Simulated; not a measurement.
## Run report: GeHCl₂O, molecular dynamics (part 1 of 2)

GeHCl₂O, multiplicity 2, computed with UKS PBE-d3bjatm/def2-SVP.

The geometry comes from this level: PBE0-D4/def2-TZVP. Figures and captions count atoms from 1; the log counts them from 0 in places.

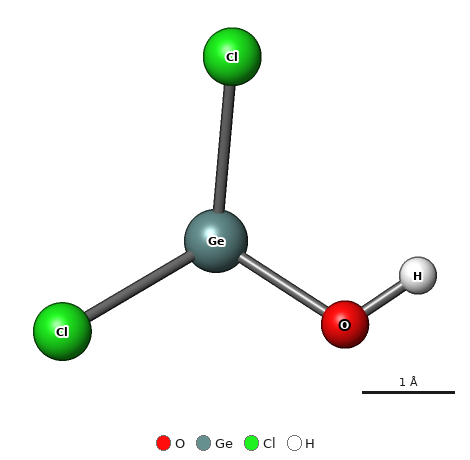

The starting structure (ball-and-stick view, seen on its broad side). Sticks mark near contacts. Bond lengths as drawn: Cl–Ge 2.15 to 2.17 Å, Ge–O 1.77 Å and H–O 0.96 Å.

## The input
```yaml
crystal:
  periodic: [false, false, false]
  atoms:
    - {symbol: O, position_ang: [-0.072243, 1.281876, -0.199022]}
    - {symbol: Ge, position_ang: [-0.434880, -0.337306, 0.413289]}
    - {symbol: Cl, position_ang: [1.439541, -1.392443, 0.675183]}
    - {symbol: Cl, position_ang: [-1.614484, -1.269266, -1.119823]}
    - {symbol: H, position_ang: [0.731866, 1.643438, 0.188973]}
basis:
  gaussian: {orbitals: def2-SVP}
magnetization: {spin_polarized: true, initial_magnetization: 1}
hamiltonian: {xc: {name: PBE}, dispersion: d3bjatm}
md: {timestep: 1 fs, n_steps: 50, ensemble: nvt_nose_hoover, temperature: 1500, initial_velocities: maxwell_boltzmann, seed: 277}
```

Run as:
```bash
dft run in.yaml --threads 4 --pin off --events-out ev --progress --plain --max-ram 10444MiB
```

## Log
```
Functional definition: PBE
  name "PBE"
  cite "Perdew, Burke & Ernzerhof, Phys. Rev. Lett. 77, 3865 (1996) doi:10.1103/PhysRevLett.77.3865"
  parent pbe
  parameter kappa = 0.804
  parameter beta = 0.06672455060314922
  exchange = pbe_x(kappa = kappa, mu = beta*pi^2/3)
  correlation = pbe_c(beta = beta)
942 factors; their error is unknown
mean field evaluation 1: about -83585.3244 eV, gradient 4.2e1 eV
mean field evaluation 2: about -83504.6704 eV, gradient 1.3e2 eV
mean field evaluation 4: about -83590.7178 eV, gradient 1.3e1 eV
mean field evaluation 8: about -83591.5063 eV, gradient 1.7e-1 eV
mean field evaluation 16: about -83591.4429 eV, gradient 1.2e-4 eV
mean field -83591.44293056 eV, -3071.9288673829 hartree, gradient 4.1e-5 eV, S^2 0.751512; 0 other end points of the search recorded, 0 dependent functions left out
the calculation of the forces begins
reference -83591.44295811 eV, -3071.9288683956 hartree; 38, 37 occupied and 49, 50 virtual orbitals, 942 factors
md step     0: t =     0.00 fs  T =  1500.0 K  F+E_penalty+E_count = -83591.57248493 eV  E_kin = 0.581670 eV  conserved = -83590.99081493 eV  (29 SCF iters)
these checks for a lower state are left out or cut short: starts, cluster_reference, orbital_swaps, neighbouring_geometries, increment
942 factors; their error is unknown
mean field -83591.29916840 eV, -3071.9235842211 hartree, gradient 7.5e-5 eV, S^2 0.751497; 0 other end points of the search recorded, 0 dependent functions left out
the calculation of the forces begins
reference -83591.29919596 eV, -3071.9235852339 hartree; 38, 37 occupied and 49, 50 virtual orbitals, 942 factors
md step     1: t =     1.00 fs  T =  1184.7 K  F+E_penalty+E_count = -83591.42873441 eV  E_kin = 0.459401 eV  conserved = -83590.96933571 eV  (26 SCF iters, 3 dispersion substeps)
[... from here on the SCF iterations and repeated set-up lines of each step are left out, up to the last step ...]
md step     2: t =     2.00 fs  T =  1076.6 K  F+E_penalty+E_count = -83591.38088346 eV  E_kin = 0.417491 eV  conserved = -83590.96341375 eV  (26 SCF iters, 3 dispersion substeps)
md step     3: t =     3.00 fs  T =  1299.9 K  F+E_penalty+E_count = -83591.49331044 eV  E_kin = 0.504078 eV  conserved = -83590.98929773 eV  (27 SCF iters, 3 dispersion substeps)
md step     4: t =     4.00 fs  T =  1182.0 K  F+E_penalty+E_count = -83591.44054507 eV  E_kin = 0.458358 eV  conserved = -83590.98231342 eV  (28 SCF iters, 3 dispersion substeps)
md step     5: t =     5.00 fs  T =   790.9 K  F+E_penalty+E_count = -83591.27651216 eV  E_kin = 0.306687 eV  conserved = -83590.97001737 eV  (28 SCF iters, 3 dispersion substeps)
md step     6: t =     6.00 fs  T =   558.2 K  F+E_penalty+E_count = -83591.18194266 eV  E_kin = 0.216462 eV  conserved = -83590.96574043 eV  (28 SCF iters, 3 dispersion substeps)
md step     7: t =     7.00 fs  T =   665.8 K  F+E_penalty+E_count = -83591.22734517 eV  E_kin = 0.258195 eV  conserved = -83590.96950242 eV  (28 SCF iters, 3 dispersion substeps)
md step     8: t =     8.00 fs  T =   946.6 K  F+E_penalty+E_count = -83591.34910813 eV  E_kin = 0.367081 eV  conserved = -83590.98253525 eV  (28 SCF iters, 3 dispersion substeps)
md step     9: t =     9.00 fs  T =   933.0 K  F+E_penalty+E_count = -83591.35397221 eV  E_kin = 0.361795 eV  conserved = -83590.99289520 eV  (27 SCF iters, 3 dispersion substeps)
md step    10: t =    10.00 fs  T =   505.6 K  F+E_penalty+E_count = -83591.15855617 eV  E_kin = 0.196075 eV  conserved = -83590.96337966 eV  (27 SCF iters, 3 dispersion substeps)
md step    11: t =    11.00 fs  T =   504.5 K  F+E_penalty+E_count = -83591.16117752 eV  E_kin = 0.195629 eV  conserved = -83590.96660059 eV  (26 SCF iters, 3 dispersion substeps)
md step    12: t =    12.00 fs  T =   866.2 K  F+E_penalty+E_count = -83591.32736032 eV  E_kin = 0.335906 eV  conserved = -83590.99275022 eV  (28 SCF iters, 3 dispersion substeps)
md step    13: t =    13.00 fs  T =   794.8 K  F+E_penalty+E_count = -83591.28717112 eV  E_kin = 0.308197 eV  conserved = -83590.98059365 eV  (29 SCF iters, 3 dispersion substeps)
md step    14: t =    14.00 fs  T =   483.4 K  F+E_penalty+E_count = -83591.15398066 eV  E_kin = 0.187472 eV  conserved = -83590.96839963 eV  (28 SCF iters, 3 dispersion substeps)
md step    15: t =    15.00 fs  T =   379.8 K  F+E_penalty+E_count = -83591.11075803 eV  E_kin = 0.147264 eV  conserved = -83590.96559083 eV  (28 SCF iters, 3 dispersion substeps)
md step    16: t =    16.00 fs  T =   609.6 K  F+E_penalty+E_count = -83591.20510759 eV  E_kin = 0.236391 eV  conserved = -83590.97108054 eV  (28 SCF iters, 3 dispersion substeps)
md step    17: t =    17.00 fs  T =   942.5 K  F+E_penalty+E_count = -83591.34735196 eV  E_kin = 0.365463 eV  conserved = -83590.98470600 eV  (28 SCF iters, 3 dispersion substeps)
md step    18: t =    18.00 fs  T =   929.0 K  F+E_penalty+E_count = -83591.34528469 eV  E_kin = 0.360264 eV  conserved = -83590.98841347 eV  (28 SCF iters, 3 dispersion substeps)
md step    19: t =    19.00 fs  T =   650.5 K  F+E_penalty+E_count = -83591.20654919 eV  E_kin = 0.252257 eV  conserved = -83590.95819453 eV  (27 SCF iters, 3 dispersion substeps)
md step    20: t =    20.00 fs  T =   856.6 K  F+E_penalty+E_count = -83591.30210372 eV  E_kin = 0.332155 eV  conserved = -83590.97437093 eV  (42 SCF iters, 3 dispersion substeps)
md step    21: t =    21.00 fs  T =  1200.1 K  F+E_penalty+E_count = -83591.45174478 eV  E_kin = 0.465363 eV  conserved = -83590.99154792 eV  (27 SCF iters, 3 dispersion substeps)
md step    22: t =    22.00 fs  T =  1073.4 K  F+E_penalty+E_count = -83591.38920398 eV  E_kin = 0.416241 eV  conserved = -83590.97897353 eV  (28 SCF iters, 3 dispersion substeps)
md step    23: t =    23.00 fs  T =   760.3 K  F+E_penalty+E_count = -83591.25711296 eV  E_kin = 0.294822 eV  conserved = -83590.96900417 eV  (28 SCF iters, 3 dispersion substeps)
md step    24: t =    24.00 fs  T =   646.1 K  F+E_penalty+E_count = -83591.21005347 eV  E_kin = 0.250539 eV  conserved = -83590.96679421 eV  (28 SCF iters, 3 dispersion substeps)
md step    25: t =    25.00 fs  T =   832.7 K  F+E_penalty+E_count = -83591.28616478 eV  E_kin = 0.322920 eV  conserved = -83590.97115485 eV  (29 SCF iters, 3 dispersion substeps)
md step    26: t =    26.00 fs  T =  1133.8 K  F+E_penalty+E_count = -83591.41334138 eV  E_kin = 0.439662 eV  conserved = -83590.98246171 eV  (28 SCF iters, 3 dispersion substeps)
md step    27: t =    27.00 fs  T =  1142.4 K  F+E_penalty+E_count = -83591.42345626 eV  E_kin = 0.442995 eV  conserved = -83590.99027885 eV  (27 SCF iters, 3 dispersion substeps)
md step    28: t =    28.00 fs  T =   744.6 K  F+E_penalty+E_count = -83591.24575250 eV  E_kin = 0.288746 eV  conserved = -83590.96770359 eV  (28 SCF iters, 3 dispersion substeps)
md step    29: t =    29.00 fs  T =   601.2 K  F+E_penalty+E_count = -83591.18618054 eV  E_kin = 0.233120 eV  conserved = -83590.96441108 eV  (29 SCF iters, 3 dispersion substeps)
md step    30: t =    30.00 fs  T =   807.6 K  F+E_penalty+E_count = -83591.28793274 eV  E_kin = 0.313155 eV  conserved = -83590.98684800 eV  (28 SCF iters, 3 dispersion substeps)
md step    31: t =    31.00 fs  T =   734.4 K  F+E_penalty+E_count = -83591.25279235 eV  E_kin = 0.284797 eV  conserved = -83590.98088365 eV  (27 SCF iters, 3 dispersion substeps)
md step    32: t =    32.00 fs  T =   411.5 K  F+E_penalty+E_count = -83591.11644547 eV  E_kin = 0.159570 eV  conserved = -83590.97039496 eV  (28 SCF iters, 3 dispersion substeps)
md step    33: t =    33.00 fs  T =   196.8 K  F+E_penalty+E_count = -83591.02867319 eV  E_kin = 0.076333 eV  conserved = -83590.96621261 eV  (29 SCF iters, 3 dispersion substeps)
md step    34: t =    34.00 fs  T =   269.5 K  F+E_penalty+E_count = -83591.05805712 eV  E_kin = 0.104498 eV  conserved = -83590.96771959 eV  (29 SCF iters, 3 dispersion substeps)
md step    35: t =    35.00 fs  T =   564.1 K  F+E_penalty+E_count = -83591.17950395 eV  E_kin = 0.218755 eV  conserved = -83590.97545316 eV  (29 SCF iters, 3 dispersion substeps)
md step    36: t =    36.00 fs  T =   778.7 K  F+E_penalty+E_count = -83591.27300995 eV  E_kin = 0.301965 eV  conserved = -83590.98665919 eV  (28 SCF iters, 3 dispersion substeps)
md step    37: t =    37.00 fs  T =   626.2 K  F+E_penalty+E_count = -83591.20394755 eV  E_kin = 0.242835 eV  conserved = -83590.97770763 eV  (28 SCF iters, 3 dispersion substeps)
md step    38: t =    38.00 fs  T =   517.0 K  F+E_penalty+E_count = -83591.14035380 eV  E_kin = 0.200464 eV  conserved = -83590.95731249 eV  (28 SCF iters, 3 dispersion substeps)
md step    39: t =    39.00 fs  T =   903.9 K  F+E_penalty+E_count = -83591.31552980 eV  E_kin = 0.350510 eV  conserved = -83590.98351024 eV  (28 SCF iters, 3 dispersion substeps)
md step    40: t =    40.00 fs  T =  1149.4 K  F+E_penalty+E_count = -83591.41394623 eV  E_kin = 0.445723 eV  conserved = -83590.98829452 eV  (28 SCF iters, 3 dispersion substeps)
md step    41: t =    41.00 fs  T =   945.2 K  F+E_penalty+E_count = -83591.32023680 eV  E_kin = 0.366532 eV  conserved = -83590.97541447 eV  (28 SCF iters, 3 dispersion substeps)
md step    42: t =    42.00 fs  T =   666.4 K  F+E_penalty+E_count = -83591.20295627 eV  E_kin = 0.258435 eV  conserved = -83590.96751902 eV  (28 SCF iters, 3 dispersion substeps)
md step    43: t =    43.00 fs  T =   632.7 K  F+E_penalty+E_count = -83591.18779156 eV  E_kin = 0.245359 eV  conserved = -83590.96650104 eV  (28 SCF iters, 3 dispersion substeps)
md step    44: t =    44.00 fs  T =   888.2 K  F+E_penalty+E_count = -83591.29149069 eV  E_kin = 0.344432 eV  conserved = -83590.97242043 eV  (29 SCF iters, 3 dispersion substeps)
md step    45: t =    45.00 fs  T =  1180.0 K  F+E_penalty+E_count = -83591.41635555 eV  E_kin = 0.457589 eV  conserved = -83590.98592487 eV  (30 SCF iters, 3 dispersion substeps)
md step    46: t =    46.00 fs  T =  1065.4 K  F+E_penalty+E_count = -83591.37259541 eV  E_kin = 0.413137 eV  conserved = -83590.98859591 eV  (31 SCF iters, 3 dispersion substeps)
md step    47: t =    47.00 fs  T =   663.4 K  F+E_penalty+E_count = -83591.18336139 eV  E_kin = 0.257265 eV  conserved = -83590.95678315 eV  (30 SCF iters, 3 dispersion substeps)
md step    48: t =    48.00 fs  T =   761.7 K  F+E_penalty+E_count = -83591.23740113 eV  E_kin = 0.295376 eV  conserved = -83590.97402609 eV  (28 SCF iters, 3 dispersion substeps)
md step    49: t =    49.00 fs  T =  1000.6 K  F+E_penalty+E_count = -83591.34471974 eV  E_kin = 0.388004 eV  conserved = -83590.99038074 eV  (28 SCF iters, 3 dispersion substeps)
these checks for a lower state are left out or cut short: starts, cluster_reference, orbital_swaps, neighbouring_geometries, increment
942 factors; their error is unknown
mean field -83591.11831551 eV, -3071.9169379998 hartree, gradient 6.6e-5 eV, S^2 0.751893; 0 other end points of the search recorded, 0 dependent functions left out
the calculation of the forces begins
reference -83591.11834388 eV, -3071.9169390424 hartree; 38, 37 occupied and 49, 50 virtual orbitals, 942 factors
942 factors; their error is unknown
mean field evaluation 320: about -83587.8359 eV, gradient 1.2e1 eV
mean field -83591.11831551 eV, -3071.9169379998 hartree, gradient 6.6e-5 eV, S^2 0.751893; 4 other end points of the search recorded, 0 dependent functions left out
the calculation of the forces begins
reference -83591.11834388 eV, -3071.9169390424 hartree; 38, 37 occupied and 49, 50 virtual orbitals, 942 factors
md step    50: t =    50.00 fs  T =   783.5 K  F+E_penalty+E_count = -83591.24509842 eV  E_kin = 0.303838 eV  conserved = -83590.97664277 eV  (71 SCF iters, 3 dispersion substeps)
```

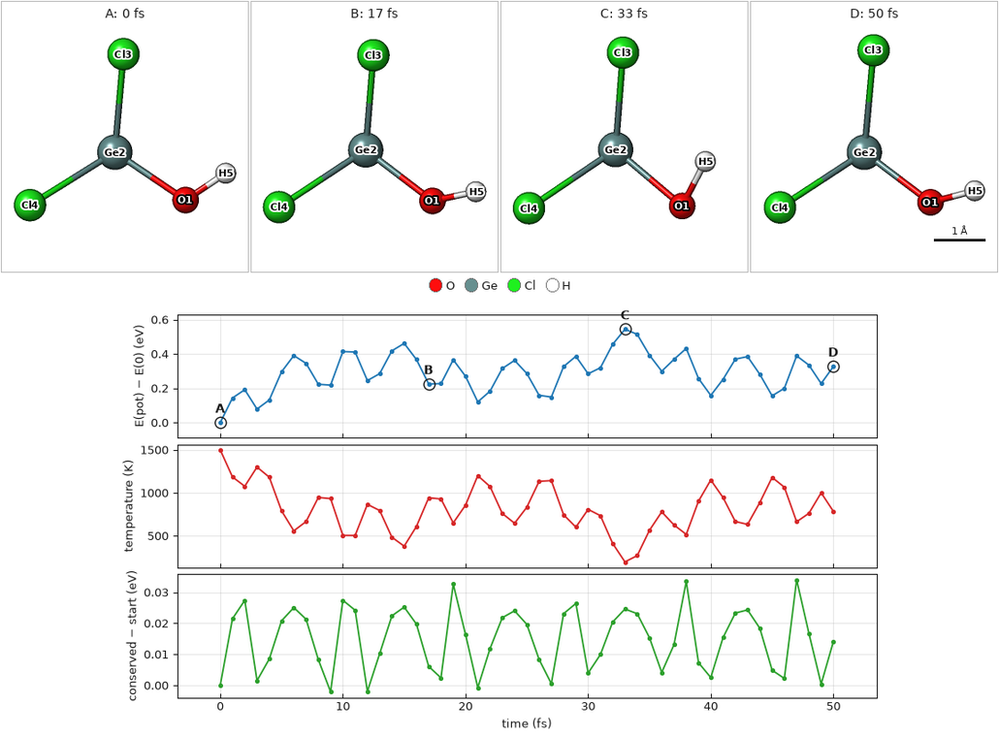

Frames of the molecular dynamics (ball-and-stick, seen on its broad side) above the curves, on which the letters mark them. The trajectory kept here has 51 frames over 50 fs. The temperature starts at 1500 K, ranges from 197 to 1500 K and averages 769 K over the second half. The potential energy ends 0.327 eV above its first value. The conserved quantity stays within 0.036 eV. After an unweighted best fit of the last frame on the first, the root-mean-square displacement is 0.20 Å.

```
Total energy: -83591.24512679 eV, -3071.9215982284 hartree
Atom 0 at    -0.090894     1.220783    -0.323636 Å, force     1.391044     1.601945    -0.461338 eV/Å
Atom 1 at    -0.484095    -0.321410     0.493494 Å, force     1.419160    -0.284761    -0.747376 eV/Å
Atom 2 at     1.539421    -1.433482     0.652797 Å, force    -0.888716     0.389317     0.105107 eV/Å
Atom 3 at    -1.606734    -1.236314    -1.187443 Å, force    -0.093578    -0.076559     0.349905 eV/Å
Atom 4 at     0.788793     1.752159    -0.446809 Å, force    -1.827911    -1.629943     0.753701 eV/Å
Dipole moment:     0.065838     0.380956     0.213052 e Å
```

## Trajectory as extended XYZ (Å, eV, eV/Å), 51 frames, from step=0 to step=50
```
5
Properties=species:S:1:pos:R:3:forces:R:3 step=0 time_fs=0.0 energy=-83591.57248 temperature=1500.0
O    -0.0722    1.2819   -0.1990   -0.4870   0.4315  -0.6138
Ge   -0.4349   -0.3373    0.4133   -0.3237  -0.1219   0.7097
Cl    1.4395   -1.3924    0.6752    0.5425  -0.3097   0.0702
Cl   -1.6145   -1.2693   -1.1198   -0.3535  -0.2659  -0.4805
H     0.7319    1.6434    0.1890    0.6217   0.2660   0.3145
5
Properties=species:S:1:pos:R:3:forces:R:3 step=1 time_fs=1.0 energy=-83591.42873 temperature=1184.7
O    -0.0697    1.2748   -0.1982   -3.5241  -1.0557  -1.8859
Ge   -0.4335   -0.3373    0.4166   -0.3533  -0.1106   0.6560
Cl    1.4371   -1.3906    0.6738    0.5915  -0.3483   0.0837
Cl   -1.6147   -1.2686   -1.1234   -0.3123  -0.2285  -0.4156
H     0.6877    1.6643    0.1144    3.5982   1.7432   1.5617
5
Properties=species:S:1:pos:R:3:forces:R:3 step=2 time_fs=2.0 energy=-83591.38088 temperature=1076.6
O    -0.0693    1.2671   -0.1986   -3.9744  -1.3749  -1.8630
Ge   -0.4322   -0.3373    0.4200   -0.3714  -0.1123   0.6223
Cl    1.4348   -1.3888    0.6724    0.6461  -0.3946   0.0989
Cl   -1.6150   -1.2679   -1.1272   -0.2772  -0.1997  -0.3583
H     0.6780    1.7019    0.0547    3.9768   2.0816   1.5002
5
Properties=species:S:1:pos:R:3:forces:R:3 step=3 time_fs=3.0 energy=-83591.49331 temperature=1299.9
O    -0.0713    1.2586   -0.2000   -1.3030   0.3497  -0.9784
Ge   -0.4309   -0.3373    0.4235   -0.3951  -0.1649   0.6162
Cl    1.4326   -1.3872    0.6711    0.7068  -0.4476   0.1157
Cl   -1.6154   -1.2673   -1.1310   -0.2484  -0.1801  -0.3085
H     0.7063    1.7594    0.0095    1.2397   0.4429   0.5550
5
Properties=species:S:1:pos:R:3:forces:R:3 step=4 time_fs=4.0 energy=-83591.44055 temperature=1182.0
O    -0.0741    1.2503   -0.2021    1.1527   2.2409  -0.4910
Ge   -0.4297   -0.3373    0.4270   -0.4305  -0.2477   0.6130
Cl    1.4307   -1.3856    0.6698    0.7663  -0.4995   0.1328
Cl   -1.6159   -1.2668   -1.1349   -0.2217  -0.1641  -0.2599
H     0.7465    1.8211   -0.0305   -1.2668  -1.3296   0.0051
5
Properties=species:S:1:pos:R:3:forces:R:3 step=5 time_fs=5.0 energy=-83591.27651 temperature=790.9
O    -0.0761    1.2434   -0.2044    2.3291   3.3405  -0.4364
Ge   -0.4285   -0.3374    0.4306   -0.4759  -0.3126   0.5833
Cl    1.4290   -1.3842    0.6685    0.8195  -0.5447   0.1488
Cl   -1.6164   -1.2663   -1.1389   -0.1933  -0.1473  -0.2069
H     0.7746    1.8701   -0.0704   -2.4794  -2.3358  -0.0887
5
Properties=species:S:1:pos:R:3:forces:R:3 step=6 time_fs=6.0 energy=-83591.18194 temperature=558.2
O    -0.0768    1.2384   -0.2070    2.6059   3.7203  -0.5405
Ge   -0.4274   -0.3375    0.4344   -0.5283  -0.3233   0.5115
Cl    1.4275   -1.3830    0.6672    0.8660  -0.5814   0.1621
Cl   -1.6170   -1.2658   -1.1429   -0.1614  -0.1277  -0.1470
H     0.7790    1.8968   -0.1112   -2.7822  -2.6879   0.0139
5
Properties=species:S:1:pos:R:3:forces:R:3 step=7 time_fs=7.0 energy=-83591.22735 temperature=665.8
O    -0.0759    1.2357   -0.2099    2.2131   3.4630  -0.6644
Ge   -0.4264   -0.3377    0.4381   -0.5848  -0.2633   0.3933
Cl    1.4262   -1.3819    0.6660    0.9061  -0.6090   0.1720
Cl   -1.6176   -1.2654   -1.1470   -0.1258  -0.1044  -0.0799
H     0.7567    1.8977   -0.1519   -2.4086  -2.4863   0.1790
5
Properties=species:S:1:pos:R:3:forces:R:3 step=8 time_fs=8.0 energy=-83591.34911 temperature=946.6
O    -0.0737    1.2351   -0.2133    0.9314   2.3539  -0.7385
Ge   -0.4254   -0.3379    0.4420   -0.6405  -0.1348   0.2314
Cl    1.4252   -1.3810    0.6649    0.9383  -0.6270   0.1787
Cl   -1.6183   -1.2650   -1.1511   -0.0871  -0.0781  -0.0069
H     0.7113    1.8748   -0.1908   -1.1421  -1.5140   0.3353
5
Properties=species:S:1:pos:R:3:forces:R:3 step=9 time_fs=9.0 energy=-83591.35397 temperature=933.0
O    -0.0709    1.2359   -0.2171   -1.6871   0.0277  -0.6619
Ge   -0.4245   -0.3381    0.4458   -0.6888   0.0347   0.0419
Cl    1.4244   -1.3802    0.6638    0.9611  -0.6367   0.1836
Cl   -1.6190   -1.2647   -1.1552   -0.0476  -0.0509   0.0684
H     0.6551    1.8375   -0.2266    1.4623   0.6253   0.3679
5
Properties=species:S:1:pos:R:3:forces:R:3 step=10 time_fs=10.0 energy=-83591.15856 temperature=505.6
O    -0.0691    1.2368   -0.2212   -4.7371  -2.6775  -0.3494
Ge   -0.4237   -0.3383    0.4497   -0.7253   0.1849  -0.1352
Cl    1.4239   -1.3796    0.6627    0.9784  -0.6442   0.1885
Cl   -1.6197   -1.2643   -1.1593   -0.0116  -0.0266   0.1393
H     0.6127    1.8061   -0.2588    4.4955   3.1633   0.1568
5
Properties=species:S:1:pos:R:3:forces:R:3 step=11 time_fs=11.0 energy=-83591.16118 temperature=504.5
O    -0.0702    1.2360   -0.2256   -4.5905  -2.5767  -0.1548
Ge   -0.4230   -0.3385    0.4536   -0.7513   0.2477  -0.2533
Cl    1.4236   -1.3792    0.6618    0.9980  -0.6578   0.1948
Cl   -1.6204   -1.2640   -1.1633    0.0164  -0.0100   0.1983
H     0.6135    1.8050   -0.2896    4.3274   2.9968   0.0150
5
Properties=species:S:1:pos:R:3:forces:R:3 step=12 time_fs=12.0 energy=-83591.32736 temperature=866.2
O    -0.0740    1.2336   -0.2301   -1.5337   0.0593  -0.4125
Ge   -0.4225   -0.3386    0.4574   -0.7677   0.2218  -0.3123
Cl    1.4237   -1.3790    0.6608    1.0189  -0.6767   0.2022
Cl   -1.6211   -1.2636   -1.1673    0.0373   0.0001   0.2460
H     0.6556    1.8325   -0.3202    1.2452   0.3956   0.2765
```

Timing: the run behind this (5 atoms in its input) needed 54 s (wall time) on 4 threads of Arm Neoverse V1. The host was shared with other jobs. The program was a development build.
